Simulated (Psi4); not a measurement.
# NF3 (nitrogen trifluoride) at HSE06/cc-pVTZ

Aim: the vertical ionisation energy of NF3 (nitrogen trifluoride) at HSE06/cc-pVTZ, from 2 runs. 

The calculation is run with Psi4 1.11.

**What was measured.**

From NIST CCCBDB, for the gas: dipole moment 0.23 D.

The runs below are set against these values where they give the same quantity.

### 1 The system as given

The species is NF3 (4 atoms), meant as a singlet with charge 0. SMILES: `FN(F)F`. The shape is that of a PBE0-D4/def2-TZVP optimisation.

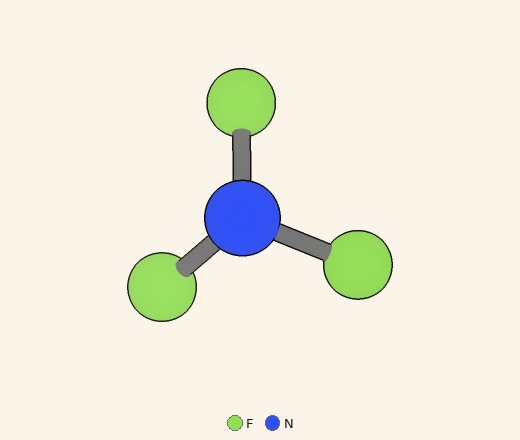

The structure, seen from a chosen angle (fluorine green, nitrogen blue).

### 2 Energy and forces at HSE06/cc-pVTZ

f3n.dat reads:

```
memory 2200 mb

molecule {
  0 1
  F      0.614010     0.000340     1.066930
  N      0.353420    -0.074150    -0.266250
  F     -0.636280    -1.006490    -0.312240
  F     -0.331150     1.080310    -0.488440
  symmetry c1
}

set globals {
  basis cc-pVTZ
  puream true
  e_convergence 1e-09
  d_convergence 1e-08
  scf_type pk
  dft_radial_points 99
  dft_spherical_points 590
}

e_tot, wfn = gradient('hse06', return_wfn=True)
oeprop(wfn, 'QUADRUPOLE', 'LOWDIN_CHARGES', 'DIPOLE')
print_variables()
```

Launch:

```sh
$ psi4 -n 1 f3n.dat f3n.out
```

f3n.out:

```text
[...]
  Running in c1 symmetry.
[...]
  Nuclear repulsion =  134.276059580442933
[...]
  Multiplicity = 1
[...]
  Nalpha       = 17
  Nbeta        = 17
[...]
    Number of basis functions: 120
[...]
   @RKS iter   1:  -353.85115285235253   -2.06306e-01   4.09429e-03 DIIS/ADIIS
[...]
   @RKS iter  10:  -353.91572998253378   -3.25144e-11   5.00816e-09 DIIS
[...]
    Orbital Energies [Eh]
    ---------------------
    Doubly Occupied:
       1A    -24.833404     2A    -24.833399     3A    -24.833388
       4A    -14.667023     5A     -1.404572     6A     -1.269173
       7A     -1.269164     8A     -0.837968     9A     -0.643188
      10A     -0.643185    11A     -0.595666    12A     -0.501151
      13A     -0.501149    14A     -0.454354    15A     -0.454351
      16A     -0.439184    17A     -0.355820
[...]
  @RKS Final Energy:  -353.91572998253378
   => Energetics <=
    Nuclear Repulsion Energy =            134.2760595804429329
    One-Electron Energy =                -758.3218827989285273
    Two-Electron Energy =                 299.3449446738778761
    DFT Exchange-Correlation Energy =     -29.2148514379261073
    Empirical Dispersion Energy =           0.0000000000000000
    VV10 Nonlocal Energy =                  0.0000000000000000
    Total Energy =                       -353.9157299825337759
[...]
  -Total Gradient:
     Atom            X                  Y                   Z
    ------   -----------------  -----------------  -----------------
       1       -0.000503175376    -0.000066382300    -0.001690826915
       2       -0.001465444860     0.000316343712     0.001108485335
       3        0.001165119962     0.001302926730     0.000172305593
       4        0.000779801069    -0.001534456661     0.000414867458
[...]
 Multipole Moments:
 ------------------------------------------------------------------------------------
     Multipole            Electronic (a.u.)      Nuclear  (a.u.)        Total (a.u.)
 ------------------------------------------------------------------------------------
 L = 1.  Multiply by 2.5417464519 to convert [e a0] to [Debye]
 Dipole X            :         -0.2251910            0.2619290            0.0367380
 Dipole Y            :          0.0473025           -0.0549564           -0.0076539
 Dipole Z            :          0.1696592           -0.1973249           -0.0276658
 Magnitude           :                                                    0.0466225
 L = 2.  Multiply by 1.3450342976 to convert [e a0^2] to [Debye ang]
 Quadrupole XX       :        -46.5775157           31.7249747          -14.8525411
 Quadrupole XY       :         -8.4572119            8.4469461           -0.0102659
[...]
```

It took 57 s on 1 thread of Intel Xeon Platinum 8488C (Sapphire Rapids), shared host; peak memory 0.96 GiB.

### 3 The doublet cation: a single-point energy at UHSE06/cc-pVTZ

calc.py reads:

```python
import psi4

psi4.set_memory(2200000000)
psi4.set_num_threads(1)
psi4.set_output_file('f3n.out', False)

mol = psi4.geometry("""
1 2
F
N 1 1.36045
F 2 1.36047 1 102.12203
F 2 1.360435 1 102.12067 3 105.41318
symmetry c1
""")

options = {'reference': 'uks', 'puream': True, 'e_convergence': 1e-09, 'd_convergence': 1e-08, 'scf_type': 'pk', 'dft_radial_points': 99, 'dft_spherical_points': 590, 'maxiter': 100}
psi4.set_options(options)

E, wfn = psi4.energy("hse06/cc-pVTZ", return_wfn=True)
psi4.oeprop(wfn, "DIPOLE", "MULLIKEN_CHARGES", "LOWDIN_CHARGES", title="HSE06")
print('E =', round(E, 9))
```

Launch:

```sh
$ python calc.py
```

f3n.out, shortened:

```text
[...]
  Running in c1 symmetry.
[...]
  Nuclear repulsion =  134.276060384966144
[...]
  Multiplicity = 2
[...]
  Nalpha       = 17
  Nbeta        = 16
[...]
    Number of basis functions: 120
[...]
   @UKS iter   1:  -353.29122202994398    3.53625e-01   5.10036e-03 DIIS/ADIIS
[...]
   @UKS iter  12:  -353.42821378461826   -1.09139e-11   8.83732e-09 DIIS
[...]
   @S^2 Observed:                7.589981267E-01
[...]
  @UKS Final Energy:  -353.42821378461826
   => Energetics <=
    Nuclear Repulsion Energy =            134.2760603849661436
    One-Electron Energy =                -746.3036789856046198
    Two-Electron Energy =                 287.4215135326984409
    DFT Exchange-Correlation Energy =     -28.8221087166782297
    Empirical Dispersion Energy =           0.0000000000000000
    VV10 Nonlocal Energy =                  0.0000000000000000
    Total Energy =                       -353.4282137846182650
[...]
 Multipole Moments:
 ------------------------------------------------------------------------------------
     Multipole            Electronic (a.u.)      Nuclear  (a.u.)        Total (a.u.)
 ------------------------------------------------------------------------------------
 L = 1.  Multiply by 2.5417464519 to convert [e a0] to [Debye]
 Dipole X            :         -0.0465979           -0.2375810           -0.2841789
 Dipole Y            :          0.0355219            0.1809501            0.2164720
 Dipole Z            :          0.0286756            0.1462069            0.1748825
 Magnitude           :                                                    0.3977457
[...]
  Mulliken Charges: (a.u.)
   Center  Symbol    Alpha    Beta     Spin     Total
       1     F     4.52642  4.35396  0.17246  0.11961
       2     N     3.42072  2.93811  0.48261  0.64116
       3     F     4.52643  4.35396  0.17247  0.11961
       4     F     4.52642  4.35396  0.17245  0.11962
   Total alpha = 17.00000, Total beta = 16.00000, Total charge =  1.00000
  Lowdin Charges: (a.u.)
   Center  Symbol    Alpha    Beta     Spin     Total
       1     F     4.43563  4.26665  0.16898  0.29773
       2     N     3.69311  3.20006  0.49305  0.10683
[...]
```

Standard output:

```text
E = -353.428213785
```

It took 40 s on 1 thread of Intel Xeon Platinum 8488C (Sapphire Rapids), shared host; peak memory 0.96 GiB.

### 4 What came out

At HSE06/cc-pVTZ:

| quantity | value |
| --- | --- |
| singlet NF3: total energy | -353.91573 Eh |
| singlet NF3: dipole moment | 0.12 D |
| singlet NF3: HOMO energy | -9.68 eV |
| singlet NF3: LUMO energy | 0.62 eV |
| singlet NF3: HOMO–LUMO gap | 10.30 eV |
| singlet NF3: largest force on an atom | 0.096 eV/Å |
| doublet cation: total energy | -353.42821 Eh |
| doublet cation: HOMO energy (highest over α and β) | -20.75 eV |
| doublet cation: LUMO energy (lowest over α and β) | -16.79 eV |
| doublet cation: ⟨S²⟩ | 0.759 |
| vertical ionisation energy (to the doublet cation) | 13.266 eV |

**Reading.** Removing an electron at fixed nuclei costs 13.27 eV (306 kcal/mol). The negative HOMO energy of the first species, 9.68 eV, lies 3.58 eV below that difference. At HSE06/cc-pVTZ: Experiment gives 0.23 D for the dipole moment (NIST CCCBDB), so the computed value is 0.11 D (48 %) too low.
